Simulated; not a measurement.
# Charge states of V_Br(2) in SrBr₂

A Br vacancy (V_Br(2)) in SrBr₂ (Pnma), in a supercell of 72 atoms. The total energies were computed with r²SCAN, at geometries from PBEsol. The number in brackets tells inequivalent sites apart, in the order of the run's input. Formation energies are given under Sr-rich conditions. The solid line is the lowest formation energy, dotted lines continue each charge state, and the slope is the charge.

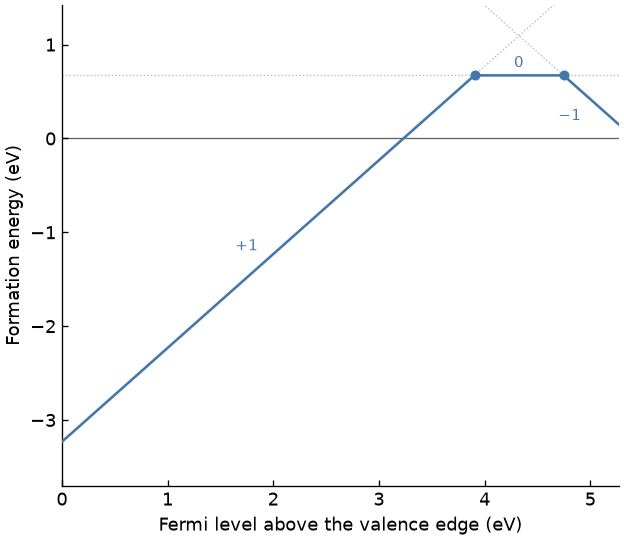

**Which charge state is the lowest with the Fermi level 4.2 eV above the valence edge, and what does the defect cost there?** 0, at 0.67 eV.

**Where is the level ε(0/−1)?** 4.75 eV above the valence edge, which is 0.53 eV below the conduction edge.

**Does it act as a donor or an acceptor when the Fermi level is in the middle of the gap?** As a donor: it is positively charged.

Where a line runs below zero the crystal would take up the defect until the Fermi level has moved. Charge states from +1 to −1 were run. Charged states carry corrections for the periodic images and the potential's zero, of up to 0.32 eV. The gap is 5.27 eV in r²SCAN, as a rule still less than the measured one. Whether SrBr₂ takes this structure at room conditions isn't tested here. Each limit is set by that element alone; where another compound of these elements is stable, the true range is narrower.

Measured cost of this study's runs, whether or not they are used above, all on 4 threads of Arm Neoverse V2, shared host:

| run | level | formula | atoms | charge | k-mesh | cutoff | wall time |
| --- | --- | --- | --- | --- | --- | --- | --- |
| SCF | r2SCAN | Sr24Br47 | 71 | -1 | 1×1×1 | 500 eV | 2.2 min |
| SCF and fields at the nuclei | r2SCAN, spin-polarised | Sr24Br47 | 71 | 0 | 1×1×1 | 500 eV | 6.6 min |
| SCF | r2SCAN | Sr24Br47 | 71 | +1 | 1×1×1 | 500 eV | 2.6 min |
| SCF and bands | r2SCAN | SrBr2 | 12 | 0 | 1×3×2 | 500 eV | 2.8 min |
| place-levels (post-processing) | r2SCAN | Sr24Br47 | 71 | 0 | – | – | 0.17 s |

Each time is that of one step. Some steps read the files of earlier runs, which need not all be listed here.
